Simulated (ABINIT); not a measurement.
## Positron calculation of Ir$_{2}$P (part 1 of 2)

Ir$_{2}$P (Fm-3m, 3 atoms in the cell), computed with Kohn-Sham DFT of a periodic cell, LDA, JTH PAW LDA v2.0, no spin polarisation (ABINIT 10.8.3).

The structure derives from an entry of the Crystallography Open Database.

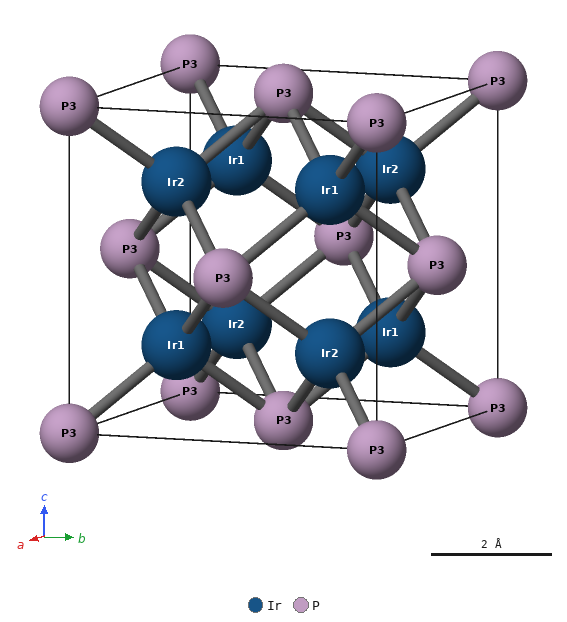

Figure 1. The structure as given in the input (ball-and-stick view of the cell 4 times as large as that of the calculation, set on its symmetry axes, seen slightly off an axis; atoms are numbered from 1 in the order of the input). An atom can appear more than once, as a periodic image.

**Input**
```
ndtset 2

pp_dirpath "./"
pseudos "Ir.LDA_PW-JTH.xml, P.LDA_PW-JTH.xml"

acell 7.3960782007 7.3960782007 7.3960782007
rprim
     0.0000000000     0.7071067812     0.7071067812
     0.7071067812     0.0000000000     0.7071067812
     0.7071067812     0.7071067812     0.0000000000
ntypat 2
znucl 77 15
natom 3
typat 1 1 2
xred
            3/4            3/4            3/4
            1/4            1/4            1/4
            0.0            0.0            0.0

ecut 15.0
pawecutdg 30.0

ixc 7

nstep 80

iomode 3
prteig 0
prtebands 0
prtwf 0

kptopt1 1
ngkpt1 6 6 6
nshiftk1 1
shiftk1 0.0 0.0 0.0
nband1 22
occopt1 3
tsmear1 0.05 eV
tolvrs1 1.0e-10
prtden1 1

positron2 1
ixcpositron2 1
getden2 1
kptopt2 0
nkpt2 1
kpt2 0.0 0.0 0.0
nband2 1
occopt2 2
occ2 1.0
posocc2 1.0
toldfe2 1.0e-7
nline2 10
nnsclo2 2
optforces2 0
optstress2 0
prtden2 0
```

Command:
```bash
abinit run.abi > log 2>&1
```

**The program's output**
```
.Version 10.8.3 of ABINIT
 DATASET    1 : space group Fm -3 m (#225); Bravais cF (face-center cubic)
================================================================================
 Values of the parameters that define the memory need for DATASET  1.
     intxc =       0    ionmov =       0      iscf =      17    lmnmax =      18
     lnmax =       6     mgfft =      27  mpssoang =       3    mqgrid =    3001
     natom =       3  nloc_mem =       2    nspden =       1   nspinor =       1
    nsppol =       1      nsym =      48    n1xccc =       1    ntypat =       2
    occopt =       3   xclevel =       1
       mpw =         805          nfft =       19683          nkpt =          16
 PAW method is used; the additional fine FFT grid is defined by:
   mgfftf=        40    nfftf =     64000
================================================================================
================================================================================

 DATASET    2 : space group Fm -3 m (#225); Bravais cF (face-center cubic)
================================================================================
 Values of the parameters that define the memory need for DATASET  2.
     intxc =       0    ionmov =       0      iscf =      17    lmnmax =      18
     lnmax =       6     mgfft =      27  mpssoang =       3    mqgrid =    3001
     natom =       3  nloc_mem =       2    nspden =       1   nspinor =       1
    nsppol =       1      nsym =      48    n1xccc =       1    ntypat =       2
    occopt =       2   xclevel =       1
       mpw =         411          nfft =       19683          nkpt =           1
 PAW method is used; the additional fine FFT grid is defined by:
   mgfftf=        40    nfftf =     64000
================================================================================
================================================================================

--------------------------------------------------------------------------------
------------- Echo of variables that govern the present computation ------------
--------------------------------------------------------------------------------
 -outvars: echo values of preprocessed input variables --------
            acell      7.3960782007E+00  7.3960782007E+00  7.3960782007E+00 Bohr
              amu      1.92220000E+02  3.09737620E+01
             ecut      1.50000000E+01 Hartree
           getden1          0
           getden2          1
              ixc           7
           jdtset        1    2
           kptopt1          1
           kptopt2          0
         kptrlatt        6    0    0      0    6    0      0    0    6
          kptrlen1     4.43764692E+01
          kptrlen2     3.00000000E+01
            natom           3
            nband1         22
            nband2          1
           ndtset           2
            ngfft          27      27      27
          ngfftdg          40      40      40
             nkpt1         16
             nkpt2          1
            nline1          4
            nline2         10
           nnsclo1          0
           nnsclo2          2
            nstep          80
             nsym          48
           ntypat           2
           occopt1          3
           occopt2          2
        optforces1          2
        optforces2          0
        optstress1          1
        optstress2          0
        pawecutdg      3.00000000E+01 Hartree
         positron1          0
         positron2          1
           prtden1          1
           prtden2          0
        prtebands           0
           prteig           0
            prtwf           0
            rprim      0.0000000000E+00  7.0710678120E-01  7.0710678120E-01
                       7.0710678120E-01  0.0000000000E+00  7.0710678120E-01
                       7.0710678120E-01  7.0710678120E-01  0.0000000000E+00
           shiftk1     0.00000000E+00  0.00000000E+00  0.00000000E+00
           shiftk2     5.00000000E-01  5.00000000E-01  5.00000000E-01
          spgroup         225
           toldfe1     0.00000000E+00 Hartree
           toldfe2     1.00000000E-07 Hartree
           tolvrs1     1.00000000E-10
           tolvrs2     0.00000000E+00
           tsmear1     1.83746611E-03 Hartree
           tsmear2     1.00000000E-02 Hartree
            typat      1  1  2
           useylm           1
           xangst      4.1512499973E+00  4.1512499973E+00  4.1512499973E+00
                       1.3837499991E+00  1.3837499991E+00  1.3837499991E+00
                       0.0000000000E+00  0.0000000000E+00  0.0000000000E+00
            xcart      7.8447255750E+00  7.8447255750E+00  7.8447255750E+00
                       2.6149085250E+00  2.6149085250E+00  2.6149085250E+00
                       0.0000000000E+00  0.0000000000E+00  0.0000000000E+00
             xred      7.5000000000E-01  7.5000000000E-01  7.5000000000E-01
                       2.5000000000E-01  2.5000000000E-01  2.5000000000E-01
                       0.0000000000E+00  0.0000000000E+00  0.0000000000E+00
            znucl       77.00000   15.00000

================================================================================

 chkinp: Checking input parameters for consistency, jdtset=   1.

 chkinp: Checking input parameters for consistency, jdtset=   2.

================================================================================
== DATASET  1 ==================================================================

--- !DatasetInfo
iteration_state: {dtset: 1, }
dimensions: {natom: 3, nkpt: 16, mband: 22, nsppol: 1, nspinor: 1, nspden: 1, mpw: 805, }
cutoff_energies: {ecut:  15.0, pawecutdg:  30.0, }
electrons: {nelect:   3.50000000E+01, charge:   0.00000000E+00, occopt:   3.00000000E+00, tsmear:   1.83746611E-03, }
meta: {optdriver: 0, ionmov: 0, optcell: 0, iscf: 17, paral_kgb: 0, }
...

 Exchange-correlation functional for the present dataset will be:
  LDA: Perdew-Wang 92 LSD fit to Ceperley-Alder data - ixc=7
  J.P.Perdew and Y.Wang, PRB 45, 13244 (1992)

 Real(R)+Recip(G) space primitive vectors, cartesian coordinates (Bohr,Bohr^-1):
 R(1)=  0.0000000  5.2298171  5.2298171  G(1)= -0.0956056  0.0956056  0.0956056
 R(2)=  5.2298171  0.0000000  5.2298171  G(2)=  0.0956056 -0.0956056  0.0956056
 R(3)=  5.2298171  5.2298171  0.0000000  G(3)=  0.0956056  0.0956056 -0.0956056
 Unit cell volume ucvol=  2.8608131E+02 bohr^3
 Angles (23,13,12)=  6.00000000E+01  6.00000000E+01  6.00000000E+01 degrees

 Coarse grid specifications (used for wave-functions):

 getcut: wavevector=  0.0000  0.0000  0.0000  ngfft=  27  27  27
         ecut(hartree)=     15.000   => boxcut(ratio)=   2.01931

 Fine grid specifications (used for densities):

 getcut: wavevector=  0.0000  0.0000  0.0000  ngfft=  40  40  40
         ecut(hartree)=     30.000   => boxcut(ratio)=   2.19348

--- Pseudopotential description ------------------------------------------------
- pspini: atom type   1  psp file is ./Ir.LDA_PW-JTH.xml
 Pseudopotential format is: paw10
 basis_size (lnmax)=  6 (lmn_size= 18), orbitals=   0   0   1   1   2   2
 Spheres core radius: rc_sph= 2.51065676
 Shapefunction is SIN type: shapef(r)=[sin(pi*r/rshp)/(pi*r/rshp)]**2
 Radius for shape functions =  2.20407242
 Compensation charge density is not taken into account in XC energy/potential

- pspini: atom type   2  psp file is ./P.LDA_PW-JTH.xml
 Pseudopotential format is: paw10
 basis_size (lnmax)=  4 (lmn_size=  8), orbitals=   0   0   1   1
 Spheres core radius: rc_sph= 1.60765221
 Shapefunction is SIN type: shapef(r)=[sin(pi*r/rshp)/(pi*r/rshp)]**2
 Radius for shape functions =  1.60765221
 Compensation charge density is not taken into account in XC energy/potential

   2.39104315E+03                                ecore*ucvol(ha*bohr**3)
--------------------------------------------------------------------------------

================================================================================

--- !BeginCycle
iteration_state: {dtset: 1, }
solver: {iscf: 17, nstep: 80, nline: 4, wfoptalg: 10, }
tolerances: {tolvrs: 1.00E-10, }
...

     iter   Etot(hartree)      deltaE(h)  residm     nres2
 ETOT  1  -159.95320202880    -1.600E+02 1.349E+00 8.256E+00
 ETOT  2  -161.46687309550    -1.514E+00 4.495E-02 1.344E+00
 ETOT  3  -161.46539952347     1.474E-03 8.755E-03 2.038E-01
 ETOT  4  -161.46560486966    -2.053E-04 4.216E-03 5.709E-02
 ETOT  5  -161.46542432215     1.805E-04 3.251E-03 3.911E-03
 ETOT  6  -161.46544369270    -1.937E-05 1.170E-03 1.747E-04
 ETOT  7  -161.46544770919    -4.016E-06 2.623E-03 1.685E-04
 ETOT  8  -161.46544753063     1.786E-07 1.129E-03 5.746E-06
 ETOT  9  -161.46544760481    -7.419E-08 7.403E-04 8.340E-07
 ETOT 10  -161.46544760952    -4.706E-09 9.672E-04 2.174E-08
 ETOT 11  -161.46544761031    -7.936E-10 8.140E-04 5.251E-09
 ETOT 12  -161.46544761037    -5.747E-11 9.597E-04 8.822E-10
 ETOT 13  -161.46544761037    -2.416E-12 7.671E-04 1.110E-11

 At SCF step   13       nres2   =  1.11E-11 < tolvrs=  1.00E-10 =>converged.

 Cartesian components of stress tensor (hartree/bohr^3)
  sigma(1 1)=  1.65459427E-04  sigma(3 2)=  0.00000000E+00
  sigma(2 2)=  1.65459427E-04  sigma(3 1)=  0.00000000E+00
  sigma(3 3)=  1.65459427E-04  sigma(2 1)=  0.00000000E+00

--- !ResultsGS
iteration_state: {dtset: 1, }
comment   : Summary of ground state results
lattice_vectors:
- [  0.0000000,   5.2298171,   5.2298171, ]
- [  5.2298171,   0.0000000,   5.2298171, ]
- [  5.2298171,   5.2298171,   0.0000000, ]
lattice_lengths: [   7.39608,    7.39608,    7.39608, ]
lattice_angles: [ 60.000,  60.000,  60.000, ] # degrees, (23, 13, 12)
lattice_volume:   2.8608131E+02
convergence: {deltae: -2.416E-12, res2:  1.110E-11, residm:  7.671E-04, diffor: null, }
etotal    :  -1.61465448E+02
entropy   :   0.00000000E+00
fermie    :   5.01976698E-01
cartesian_stress_tensor: # hartree/bohr^3
- [  1.65459427E-04,   0.00000000E+00,   0.00000000E+00, ]
- [  0.00000000E+00,   1.65459427E-04,   0.00000000E+00, ]
- [  0.00000000E+00,   0.00000000E+00,   1.65459427E-04, ]
pressure_GPa:  -4.8680E+00
xred      :
- [  7.5000E-01,   7.5000E-01,   7.5000E-01, Ir]
- [  2.5000E-01,   2.5000E-01,   2.5000E-01, Ir]
- [  0.0000E+00,   0.0000E+00,   0.0000E+00,  P]
cartesian_forces: # hartree/bohr
- [  1.34079201E-31,  -2.68158403E-31,  -1.34079201E-31, ]
- [ -2.68158403E-31,   1.34079201E-31,   2.68158403E-31, ]
- [  1.34079201E-31,   1.34079201E-31,  -1.34079201E-31, ]
force_length_stats: {min:   2.32231989E-31, max:   4.02237604E-31, mean:   3.20965074E-31, }
...

 Integrated electronic density in atomic spheres:
 ------------------------------------------------
 Atom  Sphere_radius  Integrated_density
    1        2.51066         13.77128808
    2        2.51066         13.77128808
    3        1.60765          1.58617522

================================================================================

 ----iterations are completed or convergence reached----

 Mean square residual over all n,k,spin=   35.827E-07; max=  76.710E-05
 reduced coordinates (array xred) for    3 atoms
       0.750000000000      0.750000000000      0.750000000000
       0.250000000000      0.250000000000      0.250000000000
       0.000000000000      0.000000000000      0.000000000000
 rms dE/dt=  1.4024E-30; max dE/dt=  2.1036E-30; dE/dt below (all hartree)
    1       0.000000000000      0.000000000000      0.000000000000
    2      -0.000000000000      0.000000000000      0.000000000000
    3       0.000000000000      0.000000000000      0.000000000000

 cartesian coordinates (angstrom) at end:
    1      4.15124999726205     4.15124999726205     4.15124999726205
    2      1.38374999908735     1.38374999908735     1.38374999908735
    3      0.00000000000000     0.00000000000000     0.00000000000000

 cartesian forces (hartree/bohr) at end:
    1      0.00000000000000    -0.00000000000000    -0.00000000000000
    2     -0.00000000000000     0.00000000000000     0.00000000000000
    3      0.00000000000000     0.00000000000000    -0.00000000000000
 frms,max,avg= 1.8961663E-31 2.6815840E-31   0.000E+00  0.000E+00  0.000E+00 h/b
```

A run of the ABINIT calculation behind this (3 atoms in its input) needed 14 s of wall time on one thread of Arm Neoverse V1. The host was shared, so the time is rough.
